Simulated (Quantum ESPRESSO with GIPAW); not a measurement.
# KC₃HO₂: what parts the ¹³C shieldings of C(3) and C(2)

KC₃HO₂, monoclinic, space group P2₁/c (No. 14). The magnetic shielding tensors come from a GIPAW calculation (PBEsol, Quantum ESPRESSO), after the atoms had been relaxed in the given cell. The method adds up four parts: the currents of the core electrons, of the valence electrons as smooth waves, and two corrections for what these waves miss close to the nucleus, one diamagnetic and one paramagnetic.

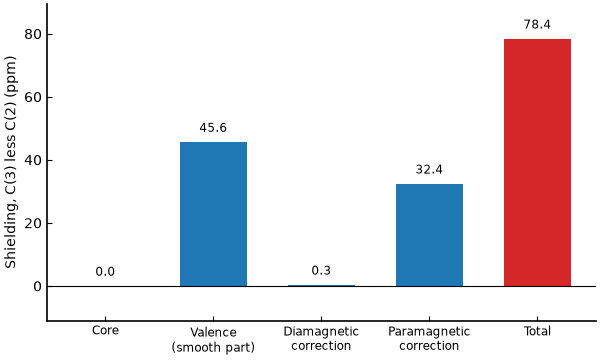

| site | neighbours | core | valence | diamagnetic corr. | paramagnetic corr. | shielding (ppm) |
| --- | --- | --- | --- | --- | --- | --- |
| C(2) | one O and two C at 1.27 to 1.53 Å | 200.0 | −92.9 | 4.5 | −130.2 | −18.7 |
| C(1) | one O and two C at 1.27 to 1.53 Å | 200.0 | −92.2 | 4.5 | −129.9 | −17.6 |
| C(3) | two C and one H at 1.10 to 1.40 Å | 200.0 | −47.3 | 4.8 | −97.8 | 59.7 |

C(3) is shielded by 78.4 ppm more than C(2). The largest parts of the difference are 45.6 ppm from the smooth valence part and 32.4 ppm from the paramagnetic correction. The core part is that of the free atom and so the same on both.

Wall times in the study that this comes from, which may hold more runs than are used here (PBEsol, KHC3O2, 28 atoms, k-mesh 6×2×3, cutoff 55 Ry), all on 4 MPI ranks of Arm Neoverse V1, shared host:

| program | run | wall time |
| --- | --- | --- |
| Quantum ESPRESSO's pw.x | SCF | 5.2 min |
| Quantum ESPRESSO's gipaw.x | NMR shieldings | 72 min |

Each time is that of one step. Some steps read the files of earlier runs, which need not all be listed here.

[This study's Quantum ESPRESSO runs used a patched development version (8.0dev).]
